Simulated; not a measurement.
# CH₇AlBFSi: a spread of methods and bases, part 2 of 2

Gaussian basis; the settings change from run to run. Earlier steps stand in the parts before.

**7. PBE-QIDH/6-31++G****

This run has high accuracy.

The input, in.yaml:

```yaml
crystal:
  periodic: [false, false, false]
  atoms:
    - {symbol: B, position_ang: [-1.031333, 1.173644, 0.085011]}
    - {symbol: C, position_ang: [0.361937, 0.720904, -0.021322]}
    - {symbol: F, position_ang: [1.328049, 1.585544, -0.497708]}
    - {symbol: Al, position_ang: [-0.725784, -0.564784, -1.313277]}
    - {symbol: Si, position_ang: [1.178646, -0.576815, 1.090882]}
    - {symbol: H, position_ang: [-1.489496, 2.231717, -0.208240]}
    - {symbol: H, position_ang: [-1.820043, 0.232278, 0.271217]}
    - {symbol: H, position_ang: [-0.575355, -2.069775, -0.860492]}
    - {symbol: H, position_ang: [-1.342537, -0.119295, -2.697613]}
    - {symbol: H, position_ang: [2.136615, -1.428687, 0.339395]}
    - {symbol: H, position_ang: [0.132582, -1.419822, 1.716706]}
    - {symbol: H, position_ang: [1.923722, 0.179790, 2.129239]}
basis:
  gaussian: {orbitals: "6-31++G**"}
hamiltonian: {xc: {name: PBE-QIDH}}
accuracy: high
output: {forces: true}
```

Launch:

```console
dft run in.yaml --threads 4 --pin off --events-out ev --progress --plain --max-ram 10444MiB
```

The log of the run, shortened:

```text
Functional definition: PBE-QIDH
  name "PBE-QIDH"
  cite "Brémond, Sancho-García, Pérez-Jiménez & Adamo, J. Chem. Phys. 141, 031101 (2014) doi:10.1063/1.4890314"
  cite "Perdew, Burke & Ernzerhof, Phys. Rev. Lett. 77, 3865 (1996) doi:10.1103/PhysRevLett.77.3865"
[...]
3093 factors; integrals over basis functions are off by at most 3.8e-9 eV
[...]
mean field -18992.53827064 eV, -697.9629078413 hartree, gradient 3.5e-8 eV, S^2 0.000000; 0 other end points of the search recorded, 0 dependent functions left out
13 core orbitals not correlated: weight in the atoms' cores, before any rotation towards them, 1.000 or more for the frozen orbitals, at most 0.000 for the correlated occupied ones
reference -18992.53827315 eV, -697.9629079336 hartree; 14, 14 occupied and 118, 118 virtual orbitals, 3093 factors
second order -17.77994058 eV of doubles, -0.00000000 eV of singles
[...]
Atom 2 at     1.328049     1.585544    -0.497708 Å, force     0.170888     0.182017    -0.083655 eV/Å
Atom 3 at    -0.725784    -0.564784    -1.313277 Å, force    -0.039833    -0.048420    -0.126489 eV/Å
Atom 4 at     1.178646    -0.576815     1.090882 Å, force     0.173689    -0.074076     0.226609 eV/Å
Atom 5 at    -1.489496     2.231717    -0.208240 Å, force     0.052198    -0.128454     0.018645 eV/Å
Atom 6 at    -1.820043     0.232278     0.271217 Å, force     0.124199     0.112093    -0.053027 eV/Å
Atom 7 at    -0.575355    -2.069775    -0.860492 Å, force    -0.011890     0.094624    -0.018930 eV/Å
Atom 8 at    -1.342537    -0.119295    -2.697613 Å, force     0.021082    -0.023000     0.081094 eV/Å
Atom 9 at     2.136615    -1.428687     0.339395 Å, force    -0.120886     0.099619     0.070750 eV/Å
Atom 10 at     0.132582    -1.419822     1.716706 Å, force     0.110636     0.102321    -0.082065 eV/Å
Atom 11 at     1.923722     0.179790     2.129239 Å, force    -0.087529    -0.096397    -0.122190 eV/Å
Dipole moment:    -0.163059    -0.270838     0.068455 e Å
```

Wall time 46 s (4 threads, shared host); peak memory 0.78 GiB.

Largest force 0.360 eV/Å, dipole 1.55 D.

**8. wPBEh/aug-pcseg-2**

Options: charge -1, multiplicity 2, density fitting with def2-universal-jkfit.

in.yaml, as its differences from that of step 7:

```diff
@@ -16,5 +16,6 @@
 basis:
-  gaussian: {orbitals: "6-31++G**"}
-hamiltonian: {xc: {name: PBE-QIDH}}
-accuracy: high
+  gaussian: {orbitals: aug-pcseg-2, fitting: {mean_field: def2-universal-jkfit}}
+total_charge: -1
+magnetization: {spin_polarized: true, initial_magnetization: 1}
+hamiltonian: {xc: {name: wPBEh}}
 output: {forces: true}
```

The command is unchanged.

The log of the run, shortened:

```text
Functional definition: wPBEh
  name "wPBEh"
  cite "Heyd, Scuseria & Ernzerhof, J. Chem. Phys. 118, 8207 (2003) doi:10.1063/1.1564060"
  cite "Krukau, Vydrov, Izmaylov & Scuseria, J. Chem. Phys. 125, 224106 (2006) doi:10.1063/1.2404663"
  cite "Heyd & Scuseria, J. Chem. Phys. 120, 7274 (2004) doi:10.1063/1.1668634"
  cite "Ernzerhof & Perdew, J. Chem. Phys. 109, 3313 (1998) doi:10.1063/1.476928"
  cite "Perdew, Burke & Ernzerhof, Phys. Rev. Lett. 77, 3865 (1996) doi:10.1103/PhysRevLett.77.3865"
  parent pbe
[...]
609 factors; integrals over basis functions are off by at most 1.3e0 eV
609 factors; integrals over basis functions are off by at most 2.6e-5 eV
[...]
mean field -19010.50647105 eV, -698.6232270272 hartree, gradient 1.9e-5 eV, S^2 0.757836; 6 other end points of the search recorded, 0 dependent functions left out
[...]
Atom 2 at     1.328049     1.585544    -0.497708 Å, force     0.593650     0.624699    -0.215950 eV/Å
Atom 3 at    -0.725784    -0.564784    -1.313277 Å, force     0.407856     0.518410    -0.189986 eV/Å
Atom 4 at     1.178646    -0.576815     1.090882 Å, force    -0.546501     0.697597    -0.639931 eV/Å
Atom 5 at    -1.489496     2.231717    -0.208240 Å, force    -0.031527     0.115122    -0.213405 eV/Å
Atom 6 at    -1.820043     0.232278     0.271217 Å, force     0.025547     0.193995     0.402717 eV/Å
Atom 7 at    -0.575355    -2.069775    -0.860492 Å, force    -0.274549    -0.276138     0.128662 eV/Å
Atom 8 at    -1.342537    -0.119295    -2.697613 Å, force     0.011772    -0.032809    -0.279349 eV/Å
Atom 9 at     2.136615    -1.428687     0.339395 Å, force     0.148597    -0.106700     0.098209 eV/Å
Atom 10 at     0.132582    -1.419822     1.716706 Å, force     0.070219    -0.101323     0.136828 eV/Å
Atom 11 at     1.923722     0.179790     2.129239 Å, force     0.203167    -0.061618     0.340815 eV/Å
Dipole moment:     0.471061    -0.089387     0.412052 e Å
```

Wall time 1.7 min (4 threads, shared host); peak memory 2.1 GiB.

Largest force 1.557 eV/Å, ⟨S²⟩ 0.758.

**9. B2PLYP/aug-pcseg-2**

Options: the search for lower states set to light.

in.yaml, as its differences from that of step 8:

```diff
@@ -16,6 +16,5 @@
 basis:
-  gaussian: {orbitals: aug-pcseg-2, fitting: {mean_field: def2-universal-jkfit}}
-total_charge: -1
-magnetization: {spin_polarized: true, initial_magnetization: 1}
-hamiltonian: {xc: {name: wPBEh}}
+  gaussian: {orbitals: aug-pcseg-2}
+hamiltonian: {xc: {name: B2PLYP}}
+scf: {lower_state_search: light}
 output: {forces: true}
```

Same command.

The log of the run, shortened:

```text
Functional definition: B2PLYP
  name "B2PLYP"
  cite "Grimme, J. Chem. Phys. 124, 034108 (2006) doi:10.1063/1.2148954"
  cite "Becke, Phys. Rev. A 38, 3098 (1988) doi:10.1103/PhysRevA.38.3098"
  cite "Lee, Yang & Parr, Phys. Rev. B 37, 785 (1988) doi:10.1103/PhysRevB.37.785"
[...]
2460 factors; integrals over basis functions are off by at most 6.4e-4 eV
[...]
mean field -19003.50336438 eV, -698.3658676038 hartree, gradient 8.0e-6 eV, S^2 0.000000; 0 other end points of the search recorded, 0 dependent functions left out
13 core orbitals not correlated: weight in the atoms' cores, before any rotation towards them, 1.000 or more for the frozen orbitals, at most 0.000 for the correlated occupied ones
reference -19003.50359190 eV, -698.3658759649 hartree; 14, 14 occupied and 372, 372 virtual orbitals, 2460 factors
second order -24.31726581 eV of doubles, -0.00000000 eV of singles
[...]
Atom 2 at     1.328049     1.585544    -0.497708 Å, force     0.325566     0.306160    -0.161818 eV/Å
Atom 3 at    -0.725784    -0.564784    -1.313277 Å, force    -0.096745    -0.158878    -0.209103 eV/Å
Atom 4 at     1.178646    -0.576815     1.090882 Å, force     0.179194    -0.089957     0.237988 eV/Å
Atom 5 at    -1.489496     2.231717    -0.208240 Å, force     0.069793    -0.153075     0.033817 eV/Å
Atom 6 at    -1.820043     0.232278     0.271217 Å, force     0.128642     0.145388    -0.050704 eV/Å
Atom 7 at    -0.575355    -2.069775    -0.860492 Å, force    -0.023429     0.149741    -0.062482 eV/Å
Atom 8 at    -1.342537    -0.119295    -2.697613 Å, force     0.063316    -0.049145     0.122759 eV/Å
Atom 9 at     2.136615    -1.428687     0.339395 Å, force    -0.108442     0.096732     0.073279 eV/Å
Atom 10 at     0.132582    -1.419822     1.716706 Å, force     0.120514     0.093031    -0.071818 eV/Å
Atom 11 at     1.923722     0.179790     2.129239 Å, force    -0.078034    -0.086511    -0.112722 eV/Å
Dipole moment:    -0.150820    -0.242482     0.070373 e Å
```

Run time: 2.3 min. Hardware: 4 threads, shared host; peak memory 2.4 GiB.

Largest force 0.545 eV/Å, dipole 1.41 D.

**10. wPBEh/def2-TZVPD**

Set apart from the defaults: relativity set to none, the search for lower states set to light.

in.yaml, as its differences from that of step 9:

```diff
@@ -16,4 +16,4 @@
 basis:
-  gaussian: {orbitals: aug-pcseg-2}
-hamiltonian: {xc: {name: B2PLYP}}
+  gaussian: {orbitals: def2-TZVPD}
+hamiltonian: {xc: {name: wPBEh}, pseudopotentials: {relativity: none}}
 scf: {lower_state_search: light}
```

Launched as before.

The log of the run, shortened:

```text
Functional definition: wPBEh
  name "wPBEh"
  cite "Heyd, Scuseria & Ernzerhof, J. Chem. Phys. 118, 8207 (2003) doi:10.1063/1.1564060"
  cite "Krukau, Vydrov, Izmaylov & Scuseria, J. Chem. Phys. 125, 224106 (2006) doi:10.1063/1.2404663"
  cite "Heyd & Scuseria, J. Chem. Phys. 120, 7274 (2004) doi:10.1063/1.1668634"
  cite "Ernzerhof & Perdew, J. Chem. Phys. 109, 3313 (1998) doi:10.1063/1.476928"
  cite "Perdew, Burke & Ernzerhof, Phys. Rev. Lett. 77, 3865 (1996) doi:10.1103/PhysRevLett.77.3865"
  parent pbe
[...]
1483 factors; their error is unknown
195 factors; integrals over basis functions are off by at most 6.1e-7 eV
[...]
mean field -19009.57931694 eV, -698.5891547417 hartree, gradient 2.6e-5 eV, S^2 0.000000; 0 other end points of the search recorded, 0 dependent functions left out
[...]
Atom 2 at     1.328049     1.585544    -0.497708 Å, force     0.059632     0.057472    -0.027310 eV/Å
Atom 3 at    -0.725784    -0.564784    -1.313277 Å, force    -0.012862    -0.010734    -0.022865 eV/Å
Atom 4 at     1.178646    -0.576815     1.090882 Å, force     0.027513    -0.006821     0.026031 eV/Å
Atom 5 at    -1.489496     2.231717    -0.208240 Å, force     0.000971    -0.007272     0.003900 eV/Å
Atom 6 at    -1.820043     0.232278     0.271217 Å, force     0.009305     0.018975    -0.004563 eV/Å
Atom 7 at    -0.575355    -2.069775    -0.860492 Å, force    -0.002207     0.005219    -0.006195 eV/Å
Atom 8 at    -1.342537    -0.119295    -2.697613 Å, force    -0.000120    -0.003906     0.002830 eV/Å
Atom 9 at     2.136615    -1.428687     0.339395 Å, force    -0.002745     0.001758     0.003565 eV/Å
Atom 10 at     0.132582    -1.419822     1.716706 Å, force     0.005979     0.002258    -0.001101 eV/Å
Atom 11 at     1.923722     0.179790     2.129239 Å, force    -0.000610    -0.003481    -0.000447 eV/Å
Dipole moment:    -0.146979    -0.234009     0.069965 e Å
```

It took 19 s on 4 threads, shared host; peak memory 0.93 GiB.

Largest force 0.093 eV/Å, dipole 1.37 D.

**11. The runs in one table**

```csv
level,charge,multiplicity,geometry,functions,energy (eV),time
r2SCAN50/def2-mTZVPP,1,2,shaken,146,-19002.172,14 s
MP2/aug-cc-pVTZ,0,1,shaken,399,-18989.052,43 s
wB97X-V/def2-SVPD,1,2,"relaxed, point charge",167,-18992.428,39 s
PBE-QIDH/def2-TZVP,1,2,relaxed,209,-18992.910,56 s
PBE/pcseg-2,0,3,"relaxed, point charge",256,-19032.386,71 s
PBE-QIDH/6-31++G**,0,1,relaxed,145,-18998.465,46 s
wPBEh/aug-pcseg-2,-1,2,relaxed,399,-19010.507,1.7 min
B2PLYP/aug-pcseg-2,0,1,relaxed,399,-19010.069,2.3 min
wPBEh/def2-TZVPD,0,1,relaxed,263,-19009.579,19 s
```

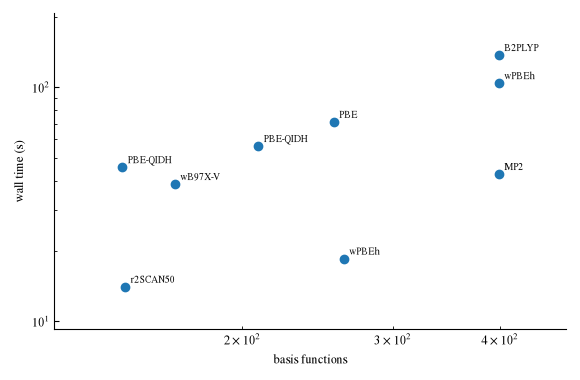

Wall time against the number of basis functions (shared host).

**12. Summary of results**

The summary covers parts 1 to 2.

```
                                         quantity                        value
                                             runs                            9
                                         quickest   r2SCAN50/def2-mTZVPP, 14 s
                                          slowest  B2PLYP/aug-pcseg-2, 2.3 min
spread of total energies, same state and geometry                      11.6 eV
                  dipole, same state and geometry               1.37 to 1.55 D
```

In words: B2PLYP/aug-pcseg-2 took 10 times as long as r2SCAN50/def2-mTZVPP. The jobs differ in tasks and options as well as level. Total energies at one charge and spin differ by 12 eV between levels, so only differences within one level mean anything. At the PBE0-D4/def2-TZVP geometry and in the same state, runs without warnings or point charges leave forces up to 0.54 eV/Å (B2PLYP/aug-pcseg-2). At that geometry and state the dipole changes by 13 % between the lowest and highest value.
